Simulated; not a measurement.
# Mo: a listed cell, distorted in several ways

How do energy, forces, pressure and gap of Mo change under further strains and shifts, swapped elements? Each case is one self-consistent run.

The COD entry's cell or inner coordinates are ideal or old and differ from later refinements, so a difference from it is no clean test against experiment.

Method: DFT PBEsol, scalar-relativistic, plane waves, PAW.

1 further run of the same task is left out (set aside as unsound or not needed).

### Step 1. Starting point

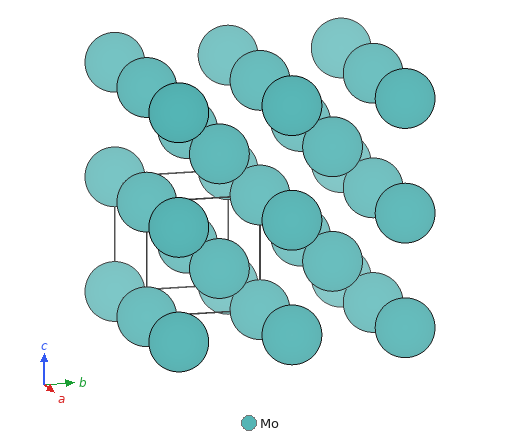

Start, viewed slightly off an axis; molybdenum teal. 2×2×2 cells are drawn. Atoms on the faces are drawn again on the opposite ones. The cell drawn here is the conventional one.

As a file:

```
Mo
1.0
    -1.57100    1.57100    1.57100
     1.57100   -1.57100    1.57100
     1.57100    1.57100   -1.57100
Mo
1
Direct
  0.00000 0.00000 0.00000
```

The structure comes from the Crystallography Open Database.

### Step 2. A distortion of lower symmetry

The change: strain xx, yy, zz, yz, xz, xy = +2.2, +2.2, +2.2, +6.0, -6.0, +6.0 %.

The input, input.yaml:

```yaml
crystal:
  lattice:
    - [-1.60562484, 1.60562484, 1.79414484]
    - [1.41710484, -1.41710484, 1.41710484]
    - [1.79414484, 1.60562484, -1.60562484]
  atoms:
    - { symbol: Mo, position: [0.0, 0.0, 0.0] }
basis:
  ecutwfc: 420
kpoints:
  mp_grid: { grid: [18, 18, 18] }
hamiltonian:
  xc: pbesol
scf:
  occupations: { method: gaussian, width: 0.1 }
output:
  forces: true
  stress: true
  eigenvalues: true
```

Launch:

```sh
$ dft run input.yaml --threads 1 --pin off --max-ram 1331MiB --backend cpu --events-out ev --progress --plain --runs-dir out
```

The program printed, cut to the lines that bear on the results:

```text
Warning: RAYON_NUM_THREADS=1 ignored (pool sized by the plan → 1); use --threads N
[...]
Pseudopotentials: kind: paw
Pseudopotential: Mo, paw, valence charge 14, recommended cutoff 420 eV (normal), Mo.paw
Functional definition: PBEsol
[...]
Crystal: 1 atoms, lattice volume = 16.380 Å³
Basis set: ecut = 420 eV, 321 PW (Γ), exchange–correlation on 40×36×40 points (8 copies of the dense FFT grid, shifted against one another)
Bands: 11, of which v1, the nominal top of the filled ones, is band 7 counted from 1 (6 counted from 0)
Symmetry: 12 space group operations
Space group: R-3m (ITA 166), of the structure as read, at distance tolerance 2.5e-5 Å
k-points: 580 of 5832
[...]
SCF iter   1: F=—  HF=-4897.173020 eV  |F-HF|=—  |Δ(HF+E_count)|=         —  Δρ=7.48e-3  dr2=6.83e-3  ethr=1.77e-3  ⟨swp⟩=5.0  Hψ=37583  notcnv=0
[...]
SCF iter   6: F=-4897.170523 eV  HF=-4897.170523 eV  |F-HF|=2.44e-10  |Δ(HF+E_count)|=   8.46e-9  Δρ=2.40e-6  dr2=4.85e-10  ethr=3.62e-10  ⟨swp⟩=2.8  Hψ=23088  notcnv=0
[...]
SCF converged after 6 iterations
Free energy (F): -4897.170523 eV
[...]
E sigma→0 (E₀):  -4897.168992 eV
Entropy (-TS):   -0.003062 eV (-3.062 meV/atom)
Fermi energy:    19.856965 eV
[...]
--- Forces (eV/Å), atoms counted from 1 ---
  atom   1  Mo    -0.00000000    -0.00000000    -0.00000000
[...]
--- Stress (GPa, compression-positive) ---
       -9.797867     -14.763382      14.763382
      -14.763382      -9.797867     -14.763382
       14.763382     -14.763382      -9.797867
  P = ⅓ Tr σ = -9.7979 GPa (-97.979 kbar)
--- Band table (eV; the first three rows and the last of 580) ---
  k-point 0: bands = ["-41.4112", "-14.9151", "-14.9151", "-14.1879", "12.7986", "16.6721", "18.8199", "18.8199", "22.3034", "22.3034", "32.5767"]
[...]
```

Run time: 8.5 s. Hardware: 1 thread of an x86-64 CPU, shared host; peak memory 0.41 GiB.

### Step 3. Changing settings: xc revpbe, mixing.algorithm msr1, mixing.beta 0.1, mixing.ndim 8, preconditioner ldos, ecutwfc left out

The input, input.yaml:

```yaml
crystal:
  lattice:
    - [-1.60562484, 1.60562484, 1.79414484]
    - [1.41710484, -1.41710484, 1.41710484]
    - [1.79414484, 1.60562484, -1.60562484]
  atoms:
    - { symbol: Mo, position: [0.0, 0.0, 0.0] }
kpoints:
  mp_grid: { grid: [18, 18, 18] }
hamiltonian:
  xc: revpbe
scf:
  occupations: { method: gaussian, width: 0.1 }
  mixing: { algorithm: msr1, beta: 0.1, ndim: 8, preconditioner: ldos }
output:
  forces: true
  eigenvalues: true
  stress: true
```

Launch:

```sh
$ dft run input.yaml --threads 1 --pin off --max-ram 1331MiB --backend cpu --events-out ev --progress --plain --runs-dir out
```

The program printed, cut to the lines that bear on the results:

```text
Warning: RAYON_NUM_THREADS=1 ignored (pool sized by the plan → 1); use --threads N
[...]
[... 2 set-up lines as earlier in the session ...]
Functional definition: revPBE
[...]
Crystal: 1 atoms, lattice volume = 16.380 Å³
Basis set: ecut = 420 eV, 321 PW (Γ), exchange–correlation on 40×36×40 points (8 copies of the dense FFT grid, shifted against one another)
Bands: 11, of which v1, the nominal top of the filled ones, is band 7 counted from 1 (6 counted from 0)
[... 2 set-up lines as earlier in the session ...]
k-points: 580 of 5832
[...]
SCF iter   1: F=—  HF=-4960.742589 eV  |F-HF|=—  |Δ(HF+E_count)|=         —  Δρ=4.24e-3  dr2=1.85e-3  ethr=1.77e-3  ⟨swp⟩=5.0  Hψ=37551  notcnv=0
[...]
SCF iter   6: F=-4960.742157 eV  HF=-4960.742157 eV  |F-HF|=7.27e-9  |Δ(HF+E_count)|=   1.11e-7  Δρ=1.47e-5  dr2=1.83e-8  ethr=7.14e-10  ⟨swp⟩=5.2  Hψ=29850  notcnv=0
[...]
SCF converged after 6 iterations
Free energy (F): -4960.742157 eV
[...]
E sigma→0 (E₀):  -4960.740588 eV
Entropy (-TS):   -0.003137 eV (-3.137 meV/atom)
Fermi energy:    20.054018 eV
[...]
--- Forces (eV/Å), atoms counted from 1 ---
  atom   1  Mo    -0.00000000     0.00000000    -0.00000000
[...]
--- Stress (GPa, compression-positive) ---
       -0.082694     -15.555580      15.555580
      -15.555580      -0.082694     -15.555580
       15.555580     -15.555580      -0.082694
  P = ⅓ Tr σ = -0.0827 GPa (-0.827 kbar)
--- Band table (eV; the first three rows and the last of 580) ---
  k-point 0: bands = ["-41.3172", "-14.8037", "-14.8037", "-14.0741", "13.0432", "16.8595", "19.0184", "19.0184", "22.4968", "22.4968", "32.7771"]
[...]
```

It took 6.1 s on 1 thread of an x86-64 CPU, shared host; peak memory 0.41 GiB.

```tsv
run	ending	energy change	pressure (GPa)	gap (eV)	force (eV/Å)	cycles	time
step 2	converged	-	-9.8	0.00	0.00	6	8.5 s
variant	converged	not comparable	-0.1	0.00	0.00	6	6.1 s
```

Total energies don't compare across a change of functional; the pressure goes from -9.8 to -0.1 GPa. At this fixed cell a higher pressure means that this functional prefers a larger volume than the reference.

### Step 4. One element swapped, cell strained: Mo → Rh, first probe

The change: Rh takes all sites of Mo, and lengths are scaled by 0.953 as a first guess of the size; strain xx, yy, zz, yz, xz, xy = -3.2, -3.2, -3.2, +0.0, +0.0, +0.0 %.

The input, input.yaml:

```yaml
crystal:
  lattice:
    - [-1.4495391755, 1.4495391755, 1.4495391755]
    - [1.4495391755, -1.4495391755, 1.4495391755]
    - [1.4495391755, 1.4495391755, -1.4495391755]
  atoms:
    - { symbol: Rh, position: [0.0, 0.0, 0.0] }
basis:
  ecutwfc: 420
kpoints:
  mp_grid: { grid: [8, 8, 8] }
hamiltonian:
  xc: pbesol
scf:
  occupations: { method: gaussian, width: 0.1 }
output:
  forces: true
  stress: true
  eigenvalues: true
```

Launch:

```sh
$ dft run input.yaml --threads 1 --pin off --max-ram 1331MiB --backend cpu --events-out ev --progress --plain --runs-dir out
```

The program printed, cut to the lines that bear on the results:

```text
Warning: RAYON_NUM_THREADS=1 ignored (pool sized by the plan → 1); use --threads N
[...]
[... 1 set-up line as earlier in the session ...]
Pseudopotential: Rh, paw, valence charge 17, recommended cutoff 420 eV (normal), Rh.paw
[... 1 set-up line as earlier in the session ...]
[...]
Crystal: 1 atoms, lattice volume = 12.183 Å³
Basis set: ecut = 420 eV, 225 PW (Γ), exchange–correlation on 36×36×36 points (8 copies of the dense FFT grid, shifted against one another)
Bands: 13, of which v1, the nominal top of the filled ones, is band 9 counted from 1 (8 counted from 0)
Symmetry: 48 space group operations
Space group: Im-3m (ITA 229), of the structure as read, at distance tolerance 2.3e-5 Å
k-points: 29 of 512
[...]
SCF iter   1: F=—  HF=-6338.130635 eV  |F-HF|=—  |Δ(HF+E_count)|=         —  Δρ=1.06e-2  dr2=9.00e-3  ethr=1.77e-3  ⟨swp⟩=5.0  Hψ=2061  notcnv=0
[...]
SCF iter   6: F=-6338.127940 eV  HF=-6338.127940 eV  |F-HF|=4.00e-11  |Δ(HF+E_count)|=   1.37e-9  Δρ=1.62e-6  dr2=9.25e-11  ethr=6.62e-11  ⟨swp⟩=2.9  Hψ=1257  notcnv=0
[...]
SCF converged after 6 iterations
Free energy (F): -6338.127940 eV
[...]
E sigma→0 (E₀):  -6338.122651 eV
Entropy (-TS):   -0.010578 eV (-10.578 meV/atom)
Fermi energy:    25.711127 eV
[...]
--- Forces (eV/Å), atoms counted from 1 ---
  atom   1  Rh    -0.00000000    -0.00000000     0.00000000
[...]
--- Stress (GPa, compression-positive) ---
       49.078136       0.000000       0.000000
       -0.000000      49.078136       0.000000
        0.000000       0.000000      49.078136
  P = ⅓ Tr σ = 49.0781 GPa (490.781 kbar)
--- Band table (eV; the first three rows and the last of 29) ---
  k-point 0: bands = ["-53.1095", "-20.4063", "-20.4063", "-20.4063", "16.9839", "22.1251", "22.1251", "22.1251", "25.1340", "25.1340", "43.9374", "43.9374", "43.9374"]
[...]
```

Wall time 0.62 s (1 thread of an x86-64 CPU, shared host); peak memory 0.28 GiB.

### Step 5. One element swapped, cell strained: Mo → Rh

input.yaml: that of step 4 with these lines changed.

```diff
@@ -10,3 +10,3 @@
 kpoints:
-  mp_grid: { grid: [8, 8, 8] }
+  mp_grid: { grid: [20, 20, 20] }
 hamiltonian:
@@ -19 +19,2 @@
   eigenvalues: true
+  populations: true
```

Launch:

```sh
$ dft run input.yaml --threads 1 --pin off --max-ram 1331MiB --backend cpu --events-out ev --progress --plain --runs-dir out
```

The program printed, cut to the lines that bear on the results:

```text
Warning: RAYON_NUM_THREADS=1 ignored (pool sized by the plan → 1); use --threads N
[...]
[... 3 set-up lines as earlier in the session ...]
[...]
Crystal: 1 atoms, lattice volume = 12.183 Å³
Basis set: ecut = 420 eV, 225 PW (Γ), exchange–correlation on 36×36×36 points (8 copies of the dense FFT grid, shifted against one another)
Bands: 13, of which v1, the nominal top of the filled ones, is band 9 counted from 1 (8 counted from 0)
[... 2 set-up lines as earlier in the session ...]
k-points: 256 of 8000
[...]
SCF iter   1: F=—  HF=-6338.139143 eV  |F-HF|=—  |Δ(HF+E_count)|=         —  Δρ=9.92e-3  dr2=9.20e-3  ethr=1.77e-3  ⟨swp⟩=5.1  Hψ=18412  notcnv=0
[...]
SCF iter   6: F=-6338.136358 eV  HF=-6338.136358 eV  |F-HF|=9.50e-10  |Δ(HF+E_count)|=   5.96e-9  Δρ=6.85e-6  dr2=1.82e-9  ethr=1.67e-10  ⟨swp⟩=3.3  Hψ=11091  notcnv=0
[...]
SCF converged after 6 iterations
Free energy (F): -6338.136358 eV
[...]
E sigma→0 (E₀):  -6338.130834 eV
Entropy (-TS):   -0.011048 eV (-11.048 meV/atom)
Fermi energy:    25.713164 eV
[...]
--- Forces (eV/Å), atoms counted from 1 ---
  atom   1  Rh     0.00000000    -0.00000000    -0.00000000
[...]
--- Stress (GPa, compression-positive) ---
       48.916031      -0.000000      -0.000000
       -0.000000      48.916031       0.000000
        0.000000       0.000000      48.916031
  P = ⅓ Tr σ = 48.9160 GPa (489.160 kbar)
--- Band table (eV; the first three rows and the last of 256) ---
  k-point 0: bands = ["-53.1111", "-20.4077", "-20.4077", "-20.4077", "16.9836", "22.1273", "22.1273", "22.1273", "25.1292", "25.1292", "43.9374", "43.9374", "43.9374"]
[...]
--- Löwdin populations: 1 site ---
  site symbol       q [e]
     0     Rh     16.8962
  spilling = 0.006103 (of n_electrons = 17.000000)
```

Wall time 3.1 s (1 thread of an x86-64 CPU, shared host); peak memory 0.34 GiB.

Site by site:

```tsv
atom	Löwdin electrons
Rh1	16.90
```

### Step 6. A change within a subgroup

The change: strain xx, yy, zz, yz, xz, xy = -0.2, -0.2, -3.2, +0.0, +0.0, +0.0 %.

The input, input.yaml:

```yaml
crystal:
  lattice:
    - [-1.56779516, 1.56779516, 1.52066516]
    - [1.56779516, -1.56779516, 1.52066516]
    - [1.56779516, 1.56779516, -1.52066516]
  atoms:
    - { symbol: Mo, position: [0.0, 0.0, 0.0] }
basis:
  ecutwfc: 420
kpoints:
  mp_grid: { grid: [16, 16, 16] }
hamiltonian:
  xc: pbesol
scf:
  occupations: { method: gaussian, width: 0.1 }
output:
  forces: true
  stress: true
  eigenvalues: true
```

Launch:

```sh
$ dft run input.yaml --threads 1 --pin off --max-ram 1331MiB --backend cpu --events-out ev --progress --plain --runs-dir out
```

The program printed, cut to the lines that bear on the results:

```text
Warning: RAYON_NUM_THREADS=1 ignored (pool sized by the plan → 1); use --threads N
[...]
[... 3 set-up lines as earlier in the session ...]
[...]
Crystal: 1 atoms, lattice volume = 14.951 Å³
Basis set: ecut = 420 eV, 313 PW (Γ), exchange–correlation on 36×36×36 points (8 copies of the dense FFT grid, shifted against one another)
Bands: 11, of which v1, the nominal top of the filled ones, is band 7 counted from 1 (6 counted from 0)
Symmetry: 16 space group operations
Space group: I4/mmm (ITA 139), of the structure as read, at distance tolerance 2.5e-5 Å
k-points: 349 of 4096
[...]
SCF iter   1: F=—  HF=-4897.458473 eV  |F-HF|=—  |Δ(HF+E_count)|=         —  Δρ=5.80e-3  dr2=3.20e-3  ethr=1.77e-3  ⟨swp⟩=5.0  Hψ=22405  notcnv=0
[...]
SCF iter   6: F=-4897.457383 eV  HF=-4897.457383 eV  |F-HF|=9.09e-13  |Δ(HF+E_count)|=  3.64e-11  Δρ=7.89e-7  dr2=2.88e-11  ethr=2.33e-11  ⟨swp⟩=1.6  Hψ=12117  notcnv=0
[...]
SCF converged after 6 iterations
Free energy (F): -4897.457383 eV
[...]
E sigma→0 (E₀):  -4897.455998 eV
Entropy (-TS):   -0.002770 eV (-2.770 meV/atom)
Fermi energy:    22.098536 eV
[...]
--- Forces (eV/Å), atoms counted from 1 ---
  atom   1  Mo     0.00000000     0.00000000    -0.00000000
[...]
--- Stress (GPa, compression-positive) ---
        3.564601      -0.000000       0.000000
       -0.000000       3.564601      -0.000000
       -0.000000       0.000000      14.682332
  P = ⅓ Tr σ = 7.2705 GPa (72.705 kbar)
--- Band table (eV; the first three rows and the last of 349) ---
  k-point 0: bands = ["-39.1157", "-12.2898", "-12.2898", "-12.2758", "14.6708", "20.3903", "20.7697", "20.7697", "23.5536", "24.0503", "36.6150"]
[...]
```

Wall time 4.1 s (1 thread of an x86-64 CPU, shared host); peak memory 0.36 GiB.

### Step 7. Summary of results

```
step                                         case  energy (meV/atom)  pressure (GPa)  largest force (eV/Å)  gap on the mesh (eV)
   2               a distortion of lower symmetry               +0.0            -9.8                  0.00                  0.00
   5  one element swapped, cell strained: Mo → Rh                n/a            48.9                  0.00                  0.00
   6                   a change within a subgroup            -287.0*             7.3                  0.00                  0.00
```

Energies are counted from step 2, with the smearing taken to zero; a star marks another k mesh, which can shift energies by itself, so starred rows don't rank against the others. Other atoms or functionals have another zero of energy (n/a). A gap of 0.00 means none on the mesh at this level.

**Reading.** The distorted cells of the listed formula and level show no gap on the mesh.
